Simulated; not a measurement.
# ZnS (F-43m): H_i (bond centre, by S), q = −1, part 2 of 2

Wanted: the geometry of H_i (bond centre, by S) at charge −1 in ZnS (F-43m), and the states that it brings. We take a cell of 54 host atoms with 1 H put in.

Plane-wave PAW DFT, r2SCAN; relaxation and single points of a defect supercell at fixed charge in a uniform background.

So far: The structure; Relaxation, r2SCAN.

**3. Single point**

Level of this step: plane-wave PAW DFT, r2SCAN; single point of a charged defect supercell on the structure relaxed with r2SCAN; PAW set soft_1.

Defect states can disperse in a cell of this size, so the energy is taken again at a 2×2×2 shifted mesh, on the relaxed structure. This run also reports how far each state near the gap is spread.

The sampling is now a 2×2×2 shifted mesh.

The input, qm1.point/input.yaml:

```yaml
crystal:
  checkpoint: "../qm1.relax.run"
  host: checkpoint
total_charge: -1
basis:
  ecutwfc: 500
  xc_grid: 2
hamiltonian:
  xc: r2scan
  pseudopotentials: { kind: paw, paw: { folder: soft_1 } }
kpoints:
  mp_grid: { grid: [2, 2, 2], shift: [0.5, 0.5, 0.5] }
scf:
  occupations: { method: fermi_dirac, width: 0.01 }
  max_iter: 100
output:
  forces: true
  eigenvalues: true
  charged_corrections:
    epsilon: 6.09
    static_epsilon: 9.21
    defect_position: [0.291667, 0.625, 0.625]
  eigenstates: { localisation: true }
  populations: true
  band_densities: [{ bands: [v1, v1] }, { bands: [c1, c1] }]
  write_density: true
  write_potential: true
  volumetric_format: npy
checkpoint:
  read: "../qm1.relax.run"
  write: "../qm1.point.run"
  compress: false
  write_wavefunctions: false
  write_every: 100000
```

Command:

```
> dft run input.yaml --threads 4 --pin off --max-ram 15073MiB --backend cpu --events-out ev --progress --plain --runs-dir out
```

Numbers of over 12 decimals in the logs are rounded to 6 here.

Output:

```text
[...]
crystal.checkpoint: the structure is that of <dir>, a `relax` run, at its step 11: its result, under r2scan at a charge of -1 e; 55 atoms read, 0 with a starting moment; crystal.structure_sha256 for this input is
[...]
Crystal: 55 atoms, lattice volume = 1057.178 Å³
Basis set: ecut = 500 eV, 26813 PW (Γ), exchange–correlation on 180×180×180 points (8 copies of the dense FFT grid, shifted against one another)
Bands: 299, of which v1, the nominal top of the filled ones, is band 244 counted from 1 (243 counted from 0)
Symmetry: 1 space group operations
[...]
k-points: 4 of 8 (time reversal used)
[...]
Stability of the state it starts from, as read at its close in the unpolarized treatment: not read negative (Ritz values of 1 − χ₀K, real part plus size of imaginary part, from 1.1 to 1.9, by its mixing steps under no symmetry)
[...]
SCF iter   8: F=-114308.562057 eV  HF=-114308.562058 eV  |F-HF|=6.37e-8  |Δ(HF+E_count)|=   1.99e-7  Δρ=3.16e-6  dr2=6.06e-8  dr2_τ=1.54e-9  ethr=2.05e-11  ⟨swp⟩=25.5  Hψ=13128  notcnv=0
SCF 1 converged in 8 iterations: F = -114308.562057 eV  dr2 = 6.06e-8
[...]
SCF converged after 8 iterations
Free energy (F): -114308.562057 eV
[...]
Internal energy: -114308.562057 eV  (E = F + TS)
E sigma→0 (E₀):  -114308.562057 eV
Fermi energy:    7.929449 eV
[...]
--- Forces (eV/Å), atoms counted from 1 ---
  atom   1  Zn     0.03900403     0.02378625     0.02400446
  atom   2  S     -0.02765794    -0.02492396    -0.02694521
  [... 7 atoms left out ...]
  atom  10  S      0.18221974     0.17297555     0.17976261
  [... 1 atom left out ...]
  atom  12  S     -0.02474199    -0.02431277    -0.00056150
  [... 3 atoms left out ...]
  atom  16  S     -0.02312046    -0.00333310    -0.02376058
  atom  17  Zn     0.03131422     0.01855572     0.01912348
  [... 10 atoms left out ...]
  atom  28  S     -0.00064207    -0.02830577    -0.02929615
  atom  29  Zn     0.01998168     0.03624115     0.02022233
  [... 3 atoms left out ...]
  atom  33  Zn     0.01942965     0.01831803     0.03195702
  [... 1 atom left out ...]
  atom  35  Zn    -0.01355552    -0.00498844    -0.00859702
  [... 12 atoms left out ...]
  atom  48  S     -0.04155535    -0.03265961    -0.03360160
  [... 6 atoms left out ...]
  atom  55  H     -0.00349827    -0.00404789    -0.00419164
  max |Σ_I F_I| component: 1.45e-3 eV/Å
--- Charged-cell corrections in eV (Makov–Payne, q = -1.000 e, ε = 6.090 of the electrons, 9.210 with the ions) ---
[...]
E_corr1          = +0.335193  (monopole, q²α_M/2εL)
  F Makov-Payne    = n/a  (the rows are of the electrons' constant alone; dft place-levels tells what screens the charge)
[...]
--- Band table (eV) ---
[...]
[... further k-points left out ...]
--- Löwdin populations: 55 sites ---
  site symbol       q [e]
     0     Zn     10.6796
     1      S      7.1456
  [... 7 atoms left out ...]
     9      S      7.1006
  [... 1 atom left out ...]
    11      S      7.1484
  [... 3 atoms left out ...]
    15      S      7.1482
    16     Zn     10.6778
  [... 10 atoms left out ...]
    27      S      7.1484
    28     Zn     10.6777
  [... 3 atoms left out ...]
    32     Zn     10.6778
  [... 1 atom left out ...]
    34     Zn     10.7363
  [... 12 atoms left out ...]
    47      S      7.1342
  [... 6 atoms left out ...]
    54      H      1.5608
  spilling = 0.010876 (of n_electrons = 488.000000)
--- Band densities, each state counted as filled ---
  window                                       electrons  max residual (eV)  cut levels
  bands: [v1, v1]                               2.000000             2.2e-9           0
  bands: [c1, c1]                               2.000000             1.1e-4           0
```

Wall time 3.7 min (4 threads of Arm Neoverse V1, shared host); peak memory 7.1 GiB; 14 min of CPU time.

Under r2SCAN at a 2×2×2 shifted mesh the largest force component on this structure is 0.18 eV/Å, so it isn't at rest in these settings.

From eigenstates.tsv, first k-point; energies on the run's zero. The participation number counts the atoms that a state is spread over, of 55; bands count from 0.

```csv
spin,band,energy (eV),occupation,participation,largest share on,share
both,238,5.173,2.00,23.5,S10,0.11
both,239,5.284,2.00,30.4,S10,0.08
both,240,5.284,2.00,30.4,S10,0.08
both,241,5.689,2.00,16.8,S10,0.16
both,242,5.690,2.00,16.8,S10,0.16
both,243,7.034,2.00,5.2,S10,0.34
both,244,8.728,0.00,51.7,Zn1,0.03
both,245,9.441,0.00,49.1,Zn37,0.04
both,246,9.584,0.00,49.8,Zn3,0.03
both,247,9.728,0.00,48.9,Zn33,0.04
both,248,9.728,0.00,48.9,Zn17,0.04
```

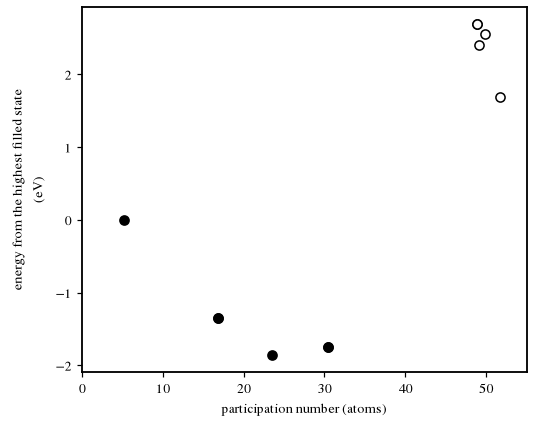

States next to the filling edge at the first k-point: energy against spread. Filled marks are occupied, open marks empty.

Under r2SCAN at the first k-point of a 2×2×2 shifted mesh, the highest filled state is spread over 5 of 55 atoms, and the lowest empty one, 1.69 eV above it, is spread over 52 of 55 atoms.

Löwdin populations of the atoms near the centre, and their excess over far atoms of the same element, which can also hold differences between inequivalent host sites (the log counts sites from 0):

| atom | distance from the centre (Å) | electrons | excess |
| --- | --- | --- | --- |
| H55 | 0.23 | 1.561 | - |
| Zn35 | 1.27 | 10.736 | 0.056 |
| S10 | 2.43 | 7.101 | -0.041 |
| Zn17 | 2.97 | 10.678 | -0.002 |
| Zn29 | 2.97 | 10.678 | -0.002 |
| Zn33 | 2.97 | 10.678 | -0.002 |
| S12 | 2.98 | 7.148 | 0.006 |
| S16 | 2.98 | 7.148 | 0.006 |

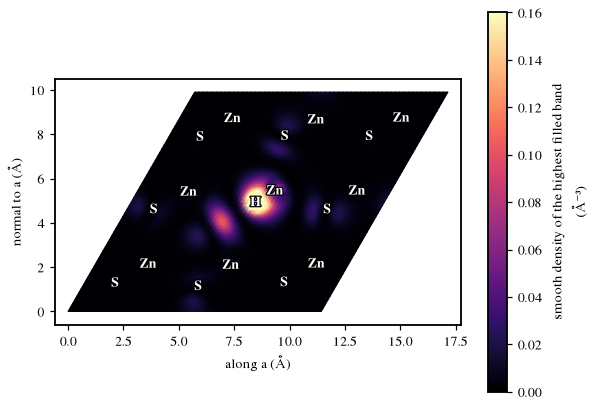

Smooth density of the highest filled band in the ac plane at fractional y = 0.625, through the centre, with atoms of S and Zn and H within 0.45 Å of it.

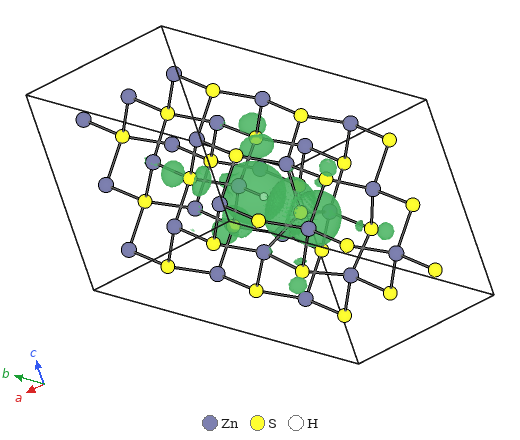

Surface of smooth density of the highest filled band = 0.014 Å⁻³, which holds about 70 % of the integral of its size.

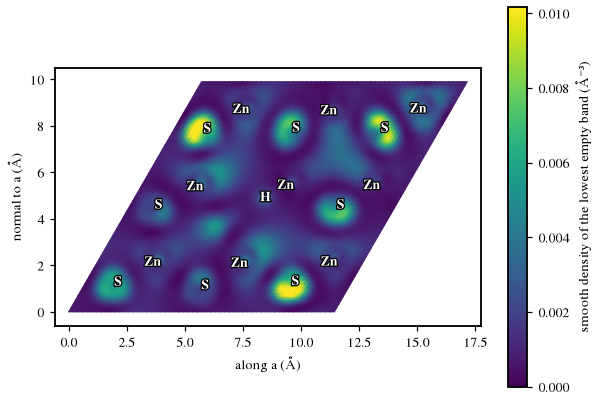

Smooth density of the lowest empty band in the ac plane at fractional y = 0.625, through the centre, with atoms of S and Zn and H within 0.45 Å of it.

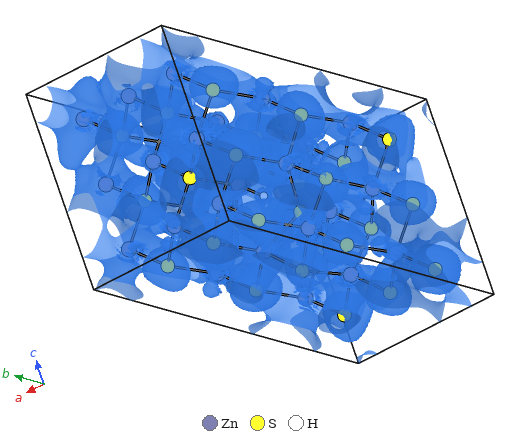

Surface of smooth density of the lowest empty band = 0.0018 Å⁻³, which holds about 70 % of the integral of its size.

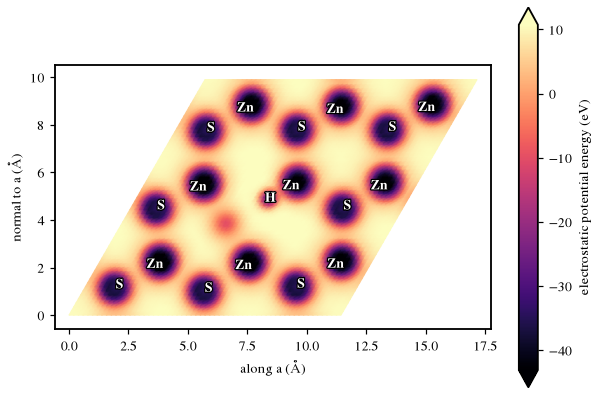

Electrostatic potential energy in the ac plane at fractional y = 0.625, through the centre, with atoms of S and Zn and H within 0.45 Å of it. With pseudopotentials it is smooth inside the atoms' cores, unlike the true potential.

From the caveats of place-levels on the r2SCAN run of this state at a 2×2×2 shifted mesh, each cut to its opening words:

- charge −1: its displacements don't fall off away from the defect: farther atoms stand 0.028 Å off the host's places

**4. Summary of results**

```
charge                                                                 : −1
total moment                                                           : none, the run has no spin polarisation
energy gained in the first finished relaxation of this state as set up : 6.07 eV, from the start as set up
largest displacement from the places given at the start                : 1.26 Å
neighbours of H55                                                      : Zn 1.49, S 2.20, Zn 2.82, Zn 2.82, Zn 2.83, S 3.14, S 3.14, S 3.14 Å
correction by place-levels, image charge and alignment (r2SCAN)        : 0.24 eV
highest filled state at the first k-point                              : spread over 5 of 55 atoms
lowest empty state at the first k-point                                : 1.69 eV above it, spread over 52 of 55 atoms
```

What this shows: At charge −1 the cell relaxes by 6.07 eV from its start (a figure that depends in part on that start) in its first finished relaxation; after the last one (r2SCAN) atoms stand up to 1.26 Å from the places given at the start; at the first k-point the highest filled state is spread over 5 of 55 atoms and the lowest empty one lies 1.69 eV above it. place-levels (r2SCAN) holds charge −1 at 0 μB, and puts (0/−1) at 2.60 eV above the valence top, with a gap of 2.70 eV. The energy fell by 6.067 eV from the randomly displaced start; against the sites as typed, S10 ends farthest off, by 1.26 Å, once the mean shift is taken out. Against a neutral run at the same places, place-levels reads the difference in charge as narrow (0.00 Å where it is widest against the cell, wide from 1.62 Å); the carrier so read can be that of either run. Keep in mind: r2SCAN makes the gap too small and tends to spread out bound carriers; force components of up to 0.18 eV/Å remain in a run at the final settings.

[Logs are printed without paths, hosts, clocks, repeated set-up lines and the standing remarks that a program may print on its own settings, such as how far it seeks lower states.]

[Hosts, paths, dates, database ids (printed as entryN), source tags and the programs' standing remarks are cut or masked in the printed files.]

[A defect's name tells the site on which it was built; relaxed atoms can leave that site.]

[For some hosts the program warned that the k-mesh of the response run may be too coarse for force constants and the static dielectric constant; such warnings are not shown here.]
